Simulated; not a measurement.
# Run report: EuAl₂Ga₂, single-point calculation

System: EuAl₂Ga₂ (5 atoms in the cell).
Method: DFT, PBEsol, plane waves, PAW, spin-polarised.

The structure derives from a Materials Project entry. Figures and captions count atoms from 1; the log counts them from 0 in places.

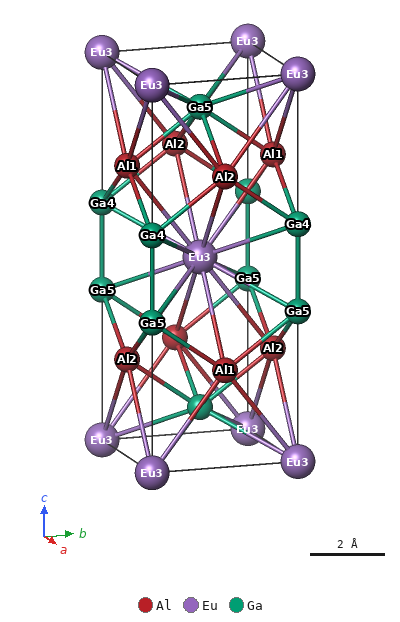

Figure 1. The structure (ball-and-stick view of the cell 2 times as large as that of the calculation, set on its symmetry axes, seen slightly off an axis; atoms are numbered from 1 in the order of the input). An atom can appear more than once, as a periodic image.

Input:
```yaml
crystal:
  lattice:
    - [-2.1113773852, 2.1113773852, 5.4478773278]
    - [2.1113773852, -2.1113773852, 5.4478773278]
    - [2.1113773852, 2.1113773852, -5.4478773278]
  atoms:
    - { symbol: Al, position: [0.75, 0.25, 0.5] }
    - { symbol: Al, position: [0.25, 0.75, 0.5] }
    - { symbol: Eu, position: [0.0, 0.0, 0.0], spin: 7.43 }
    - { symbol: Ga, position: [0.612541066, 0.612541066, 0.0] }
    - { symbol: Ga, position: [0.387458934, 0.387458934, 0.0] }
basis:
  ecutwfc: "200 eV"
kpoints:
  mp_grid: { grid: [10, 10, 10] }
hamiltonian:
  xc: pbesol
scf:
  occupations: { method: gaussian, width: 0.2 }
  lower_state_search: "off"
  eigensolver: { kind: davidson }
output:
  forces: true
  eigenvalues: true
  stress: true
magnetization:
  spin_polarized: true
```

Machine: 8 threads of Arm Neoverse V2, 24 GiB of memory available, shared host.

Launch command:
```bash
dft run input.yaml --threads 8 --pin off --max-ram 14336MiB --backend cpu --events-out ev --progress --plain --runs-dir out
```

What the program printed:
```
Warning: basis.ecutwfc = 200 eV is below the records' recommended 420 eV, and the density's cutoff is lower with it unless basis.ecutrho_ratio is high enough to keep the records' density cutoff: compare with a run at a higher cutoff
basis.fft_grid_basis auto: the FFT boxes are laid along the combinations [[1, 0, 1], [0, 1, 1], [0, 0, 1]] of the cell's own vectors, 4.223, 4.223 and 6.213 Å long. The dense box has 20×20×30 points. Along the cell's own vectors, as sized, it would have 30×30×30, 2.25 times as many. Of the 16 symmetry operations that the crystal satisfies within crystal.symmetry.tolerance (time reversal apart; of a slab, those that keep its plane) the dense box along the cell's own vectors carries 16, and the one as laid loses 12 of those. basis.fft_grid_basis: typed keeps the cell's own vectors: state it where this run's energies or levels are differenced outside the engine with another run's, or held beside a run that keeps those vectors.
Engine: dft, aarch64-unknown-linux-gnu
Pseudopotentials: kind: paw
Pseudopotential: Al, paw, valence charge 3, recommended cutoff 420 eV (normal), Al.paw
Pseudopotential: Eu, paw, valence charge 17, recommended cutoff 420 eV (normal), Eu.paw
Pseudopotential: Ga, paw, valence charge 13, recommended cutoff 420 eV (normal), Ga.paw
Functional definition: PBEsol
  exchange = pbesol_x
  correlation = pbesol_c
Crystal: 5 atoms, lattice volume = 97.145 Å³
Basis set: ecut = 200 eV, 617 PW (Γ), FFT grids on a1+a3, a2+a3, a3, exchange–correlation on 40×40×60 points (8 copies of the dense FFT grid, shifted against one another)
Bands: 34, of which v1, the nominal top of the filled ones, is band 25 counted from 1 (24 counted from 0)
Symmetry: 16 space group operations
Space group: I4/mmm (ITA 139), of the structure as read, at distance tolerance 4.6e-5 Å
Magnetic group: BNS 139.531 (UNI 1191), of the structure as read, at distance tolerance 4.6e-5 Å
k-points: 102 of 1000
Non-local potential: Al, projectors of the file, l = 0: 2, l = 1: 2, l = 2: 1
Non-local potential: Eu, projectors of the file, l = 0: 3, l = 1: 2, l = 2: 2, l = 3: 3
Non-local potential: Ga, projectors of the file, l = 0: 2, l = 1: 2, l = 2: 3, l = 3: 1
PAW form: soft (Blöchl's): semilocal exchange-correlation on the pseudo side does not see the compensation charge
PAW frozen core: Al, regenerated for the run's functional, and the local potential with it (the file was generated under x = pbe(κ = 0.804, μ = 0.2195149727645171), c = pbe(β = 0.06672455060314922))
PAW frozen core: Eu, regenerated for the run's functional, and the local potential with it (the file was generated under x = pbe(κ = 0.804, μ = 0.2195149727645171), c = pbe(β = 0.06672455060314922))
PAW frozen core: Ga, regenerated for the run's functional, and the local potential with it (the file was generated under x = pbe(κ = 0.804, μ = 0.2195149727645171), c = pbe(β = 0.06672455060314922))
PAW one-centre angular grid: Al, 110 points (default); XC on 64 Gauss nodes
PAW one-centre angular grid: Eu, 590 points (default); XC on 64 Gauss nodes
PAW one-centre angular grid: Ga, 590 points (default); XC on 64 Gauss nodes
Initial density: superposition of atomic densities (chi_scale 0.1, normalization cell)
Starting moments: Σ|m| = 7.43 μB on 1 of 5 sites
Initial wavefunctions: pseudopotential atomic-orbital guess
Functional: x = pbesol(κ = 0.804, μ = 0.12345679012345678), c = pbesol(β = 0.046)
iter 1 solved again at ethr=4.98e-3 eV; its pass at ethr=1.00e-1 eV (dr2=2.44e0 eV) is discarded
SCF iter   1: F=—  HF=-17178.205758 eV  |F-HF|=—  |Δ(HF+E_count)|=         —  Δρ=1.55e-1 (↑1.54e-1 ↓1.55e-1)  dr2=2.45e0  dr2_m=2.04e1  M=7.230 μB ∫|m|=7.366 μB  β_m=1.00  ethr=4.98e-3  ⟨swp⟩=2.6  Hψ=34518  notcnv=0
preconditioner: auto → Kerker (q_TF=auto, 2.434 Å⁻¹)  [metal: Δε(μ)=0.001 eV  Ē_g=12.252 eV  σ=0.200 eV  W_gap=0.00  n_scr=32 (ndim 8)  ℏωp=25.8 eV  f_vac=0.000  D(μ)=2.88/eV (n_scr^D=24)]
spin=Collinear: Kerker preconditioning applied to the charge; magnetization (m = ρ↑ − ρ↓) channel mixes plain (no charge-response kernel on spin).
SCF iter   2: F=—  HF=-17167.557515 eV  |F-HF|=—  |Δ(HF+E_count)|=    1.06e1  Δρ=5.13e-2 (↑5.13e-2 ↓1.75e-2)  dr2=2.35e0  dr2_m=7.81e-1  M=7.229 μB ∫|m|=7.412 μB  β_m=1.00  ethr=4.98e-3  ⟨swp⟩=4.0  Hψ=20231  notcnv=0  defer=11
SCF iter   3: F=—  HF=-17169.685453 eV  |F-HF|=—  |Δ(HF+E_count)|=    2.13e0  Δρ=3.42e-2 (↑3.42e-2 ↓9.56e-3)  dr2=1.64e0  dr2_m=2.11e-1  M=7.140 μB ∫|m|=7.305 μB  β_m=1.00  ethr=4.79e-3  ⟨swp⟩=3.1  Hψ=14804  notcnv=0  defer=10
SCF iter   4: F=—  HF=-17172.897291 eV  |F-HF|=—  |Δ(HF+E_count)|=    3.21e0  Δρ=1.28e-2 (↑1.28e-2 ↓7.52e-3)  dr2=4.12e-1  dr2_m=1.71e-2  M=7.081 μB ∫|m|=7.209 μB  β_m=1.00  ethr=3.34e-3  ⟨swp⟩=4.1  Hψ=18192  notcnv=0  defer=47
SCF iter   5: F=—  HF=-17173.277484 eV  |F-HF|=—  |Δ(HF+E_count)|=   3.80e-1  Δρ=1.54e-2 (↑1.54e-2 ↓2.22e-3)  dr2=2.17e-1  dr2_m=4.33e-2  M=6.987 μB ∫|m|=7.092 μB  β_m=0.30  ethr=8.41e-4  ⟨swp⟩=4.2  Hψ=17206  notcnv=0  defer=38
SCF iter   6: F=—  HF=-17174.080536 eV  |F-HF|=—  |Δ(HF+E_count)|=   8.03e-1  Δρ=5.86e-3 (↑5.86e-3 ↓2.09e-3)  dr2=4.42e-2  dr2_m=6.25e-3  M=7.074 μB ∫|m|=7.187 μB  β_m=1.00  ethr=4.43e-4  ⟨swp⟩=3.3  Hψ=14813  notcnv=0  defer=11
iter 7 solved again at ethr=4.83e-6 eV; its pass at ethr=9.01e-5 eV (dr2=2.37e-3 eV) is discarded
SCF iter   7: F=—  HF=-17174.321600 eV  |F-HF|=—  |Δ(HF+E_count)|=   2.41e-1  Δρ=2.14e-3 (↑2.14e-3 ↓1.22e-3)  dr2=2.42e-3  dr2_m=1.17e-3  M=7.049 μB ∫|m|=7.154 μB  β_m=0.30  ethr=4.83e-6  ⟨swp⟩=2.7  Hψ=26687  notcnv=0  defer=2
SCF iter   8: F=—  HF=-17174.480589 eV  |F-HF|=—  |Δ(HF+E_count)|=   1.59e-1  Δρ=9.37e-3 (↑9.37e-3 ↓5.17e-4)  dr2=8.42e-2  dr2_m=2.06e-2  M=7.000 μB ∫|m|=7.096 μB  β_m=0.30  ethr=4.83e-6  ⟨swp⟩=4.3  Hψ=19739  notcnv=0  defer=1
SCF iter   9: F=—  HF=-17174.529414 eV  |F-HF|=—  |Δ(HF+E_count)|=   4.88e-2  Δρ=6.11e-4 (↑5.82e-4 ↓6.11e-4)  dr2=5.37e-4  dr2_m=2.29e-4  M=7.047 μB ∫|m|=7.149 μB  β_m=1.00  ethr=4.83e-6  ⟨swp⟩=3.8  Hψ=16224  notcnv=0  defer=2
SCF iter  10: F=—  HF=-17174.559671 eV  |F-HF|=—  |Δ(HF+E_count)|=   3.03e-2  Δρ=1.40e-3 (↑1.40e-3 ↓2.20e-4)  dr2=2.84e-3  dr2_m=3.55e-4  M=7.045 μB ∫|m|=7.146 μB  β_m=0.30  ethr=1.10e-6  ⟨swp⟩=3.1  Hψ=14286  notcnv=0
SCF iter  11: F=—  HF=-17174.574489 eV  |F-HF|=—  |Δ(HF+E_count)|=   1.48e-2  Δρ=2.44e-4 (↑1.66e-4 ↓2.44e-4)  dr2=5.44e-5  dr2_m=3.05e-5  M=7.053 μB ∫|m|=7.155 μB  β_m=1.00  ethr=1.10e-6  ⟨swp⟩=3.3  Hψ=14396  notcnv=0
SCF iter  12: F=—  HF=-17174.581876 eV  |F-HF|=—  |Δ(HF+E_count)|=   7.39e-3  Δρ=1.17e-4 (↑1.17e-4 ↓8.07e-5)  dr2=8.64e-6  dr2_m=7.08e-6  M=7.055 μB ∫|m|=7.158 μB  β_m=1.00  ethr=1.11e-7  ⟨swp⟩=3.8  Hψ=15602  notcnv=0
SCF iter  13: F=—  HF=-17174.585802 eV  |F-HF|=—  |Δ(HF+E_count)|=   3.93e-3  Δρ=4.65e-5 (↑3.99e-5 ↓4.65e-5)  dr2=2.97e-7  dr2_m=1.55e-6  M=7.055 μB ∫|m|=7.158 μB  β_m=0.30  ethr=1.76e-8  ⟨swp⟩=4.0  Hψ=17080  notcnv=0
Mixer restart at iter 13: flushing history
spin-set hold released at iteration 13 (site moments contracting): the magnetisation degrees of freedom join the quasi-Newton model from the next iteration; the mixer history was flushed
SCF iter  14: F=—  HF=-17174.587835 eV  |F-HF|=—  |Δ(HF+E_count)|=   2.03e-3  Δρ=6.85e-5 (↑4.16e-5 ↓6.85e-5)  dr2=3.44e-6  dr2_m=1.94e-6  M=7.055 μB ∫|m|=7.158 μB  β_m=0.65  ethr=6.06e-10  ⟨swp⟩=4.6  Hψ=19278  notcnv=0
SCF iter  15: F=—  HF=-17174.589867 eV  |F-HF|=—  |Δ(HF+E_count)|=   2.03e-3  Δρ=2.53e-4 (↑2.53e-4 ↓4.54e-5)  dr2=3.87e-5  dr2_m=1.95e-5  M=7.054 μB ∫|m|=7.156 μB  β_m=0.50  ethr=6.06e-10  ⟨swp⟩=5.1  Hψ=22001  notcnv=0
SCF iter  16: F=—  HF=-17174.589917 eV  |F-HF|=—  |Δ(HF+E_count)|=   4.98e-5  Δρ=5.18e-5 (↑5.18e-5 ↓4.40e-5)  dr2=6.56e-8  dr2_m=2.03e-6  M=7.055 μB ∫|m|=7.157 μB  β_m=0.75  ethr=6.06e-10  ⟨swp⟩=4.8  Hψ=18745  notcnv=0
SCF iter  17: F=—  HF=-17174.589919 eV  |F-HF|=—  |Δ(HF+E_count)|=   1.94e-6  Δρ=3.66e-5 (↑3.66e-5 ↓1.31e-5)  dr2=5.05e-7  dr2_m=5.37e-7  M=7.055 μB ∫|m|=7.157 μB  β_m=0.88  ethr=1.34e-10  ⟨swp⟩=3.9  Hψ=15664  notcnv=0
SCF iter  18: F=-17174.589919 eV  HF=-17174.589919 eV  |F-HF|=7.60e-10  |Δ(HF+E_count)|=   3.90e-8  Δρ=9.69e-7 (↑9.69e-7 ↓4.43e-7)  dr2=1.30e-9  dr2_m=2.06e-10  M=7.055 μB ∫|m|=7.158 μB  ethr=1.34e-10  ⟨swp⟩=3.5  Hψ=14558  notcnv=0
the search or the solves at the SCF's close seem to have found levels that the self-consistency loop had missed (the run counts 1). By its estimate they hold under 1e-12 electrons; where the run keeps them, the occupations were computed again with them
SCF 1 converged in 18 iterations: F = -17174.589919 eV  dr2 = 1.30e-9
  Residual-converged pass: ⟨swp⟩=2.5  Hψ=10013  notcnv=0  max |occ|·‖R‖ = 6.6e-6 eV (tolerance 6.7e-6 eV)  dr2=1.25e-9  dr2_m=2.05e-10  dr2_onsite=3.85e-10  max |Δocc| = 6.6e-10
  greatest PAW one-centre occupation: 1.040 electrons in one spin orbital (limit 2), on the Eu atom at site 2 (counted from 0), in its partial waves of l = 0
```

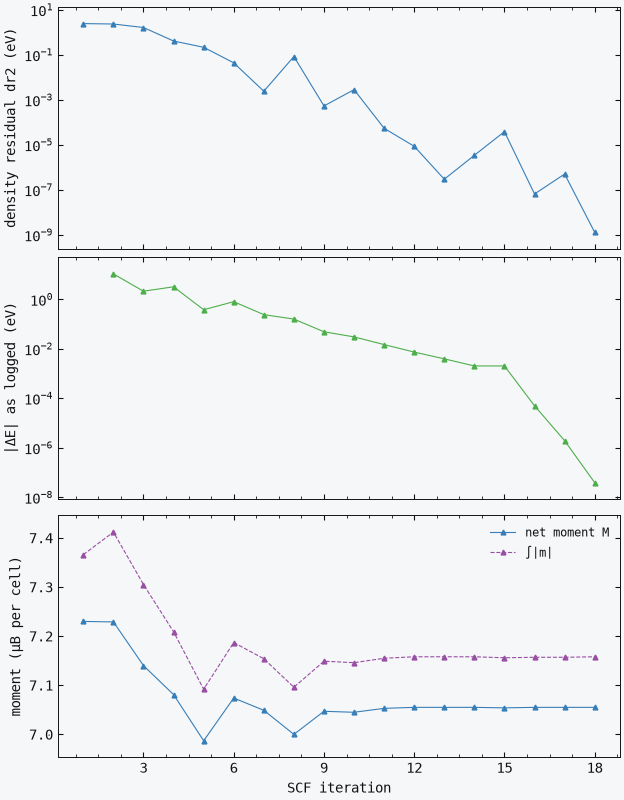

Figure 2. Convergence of the self-consistent field: density residual dr2, size of the energy change and magnetic moment against the SCF iteration. The residual falls unevenly and jumps up by a factor of two or more 5 times on the way down. The net moment goes from 7.2 to 7.1 μB per cell.

```
SCF converged after 18 iterations
Magnetization: 7.0552 μB (28.0276 up, 20.9724 down)
Absolute magnetization: 7.1575 μB (∫|ρ↑−ρ↓|, with the PAW one-centre terms)
Spin contamination: 0.0586 ħ² per cell (⟨S²⟩ above its minimum at these occupations)
Per-site moments (μB) at R_I (Å): [(-0.006580872856407242, 1.067815519973133), (-0.006580872856407193, 1.067815519973133), (6.907339658393208, 1.3315154987351168), (-0.004241333974425213, 1.0116313711479419), (-0.0042413339744252964, 1.0116313711479419)]
Free energy (F): -17174.589919 eV
Harris-Foulkes:  -17174.589919 eV  (|F-HF|=7.60e-10)
Internal energy: -17174.554171 eV  (E = F + TS)
E sigma→0 (E₀):  -17174.572045 eV
Entropy (-TS):   -0.035748 eV (-7.150 meV/atom)
Fermi energy:    10.515961 eV
--- Per-component energies (eV) ---
  E_band       = -119.518170
  E_kinetic    = 661.412637
  E_local      = -6234.606816  (includes V_loc(G=0)·N_el)
  E_nonlocal   = 1471.920699
  E_hartree    = 2840.263336
  E_xc         = -397.098467
  E_vxc        = -383.456477  (∫ρ·V_xc dr)
  E_paw        = -11206.885327  (= ΣΔE_a)
  E_vpaw       = -1315.220757  (= ΣTr[D̂ρ^β])
  E_aug_tail   = -0.095251  (compensation charges beyond the density's cutoff)
  E_ewald      = -4311.816048
  E_core_change = 2.351065  (= ΣΔE_core)
  E_smearing   = -0.035748  (= −TS)
  E_closure    = -0.000000  (closes the sum)
  Σ components = -17174.589919   (vs F -17174.589919, Δ=0.00e0)
--- Forces (eV/Å), atoms counted from 1 ---
  atom   1  Al     0.00000000    -0.00000000     0.00000000
  atom   2  Al     0.00000000     0.00000000     0.00000000
  atom   3  Eu    -0.00000000     0.00000000     0.00000000
  atom   4  Ga     0.00000000    -0.00000000     0.01916119
  atom   5  Ga     0.00000000     0.00000000    -0.01916119
  max |Σ_I F_I| component: 1.39e-17 eV/Å
--- Stress (GPa, compression-positive) ---
        4.567086       0.000000      -0.000000
        0.000000       4.567086      -0.000000
        0.000000       0.000000       4.109470
  P = ⅓ Tr σ = 4.4145 GPa (44.145 kbar)
--- Band table (eV; the first three rows and the last of 204) ---
  k-point 0 ↑: bands = ["-30.7648", "-9.2405", "-9.1379", "-9.1379", "-8.4253", "-8.4233", "-8.3925", "-8.3925", "-8.3022", "-8.2618", "-8.2537", "-8.2537", "-8.2431", "-8.0587", "-0.1992", "4.4786", "5.1090", "8.1522", "8.1522", "9.4499", "9.5262", "9.6418", "9.6893", "9.6893", "9.7764", "9.7764", "10.1051", "10.3292", "10.9699", "10.9954", "10.9954", "13.6077", "13.8823", "15.0797"]
  k-point 1 ↑: bands = ["-30.7584", "-9.2267", "-9.1480", "-9.1408", "-8.4220", "-8.3778", "-8.3162", "-8.2834", "-8.2563", "-8.2524", "-8.2510", "-8.2047", "-8.1609", "-8.1185", "-0.0207", "4.4184", "5.2435", "7.3019", "8.0500", "9.3788", "9.5443", "9.5543", "9.6839", "9.6895", "9.8184", "9.8484", "10.0558", "10.3135", "11.1646", "11.4292", "11.8489", "13.6291", "14.6972", "14.9556"]
  k-point 2 ↑: bands = ["-30.7702", "-9.2296", "-9.1952", "-9.1863", "-8.5525", "-8.5475", "-8.5129", "-8.4788", "-8.4071", "-8.4055", "-8.3439", "-8.2945", "-8.2713", "-8.2490", "0.4846", "4.2708", "5.4396", "6.2013", "7.8424", "8.5104", "8.7139", "9.3814", "9.4129", "9.4857", "9.5451", "9.5911", "9.6133", "9.6798", "12.4794", "12.5423", "13.0179", "13.2014", "13.6859", "14.6544"]
  k-point 101 ↓: bands = ["-27.2592", "-8.4564", "-8.4564", "-8.3991", "-8.3991", "-8.3978", "-8.3157", "-8.2892", "-8.2153", "-8.1801", "-8.1365", "-6.7690", "-6.5761", "-6.5761", "0.7711", "1.8708", "8.2301", "8.2301", "8.9757", "9.4429", "10.0793", "11.3567", "11.3567", "11.4208", "12.8951", "13.7145", "13.9163", "13.9163", "14.2579", "14.2613", "14.5345", "14.5345", "14.9279", "15.0308"]
```

Results in brief:

| quantity | value |
| --- | --- |
| outcome | converged |
| space group (tolerance 0.01 Å) | I4/mmm (139) |
| electrons treated | 49 |
| free energy | −17174.5899 eV |
| Fermi energy | 10.516 eV |
| gap on the k-point mesh | none (metallic) |
| net moment of the cell | 7.06 μB |
| integrated absolute moment | 7.16 μB |
| pressure | 4.41 GPa |
| largest force (length of the vector) | 0.019 eV/Å |
| wall time | 4.8 s (CPU time 34 s) |
| peak memory | 0.46 GiB |

Settings chosen away from the usual ones: basis.ecutwfc set to 200 eV (from 420); scf.occupations.width set to 0.2 (from 0.05); scf.eigensolver.kind set to davidson. These settings are looser than, or depart from, a standard set-up, so the numbers are not reference values for this system. The program warns: the cutoff is below the recommended one.
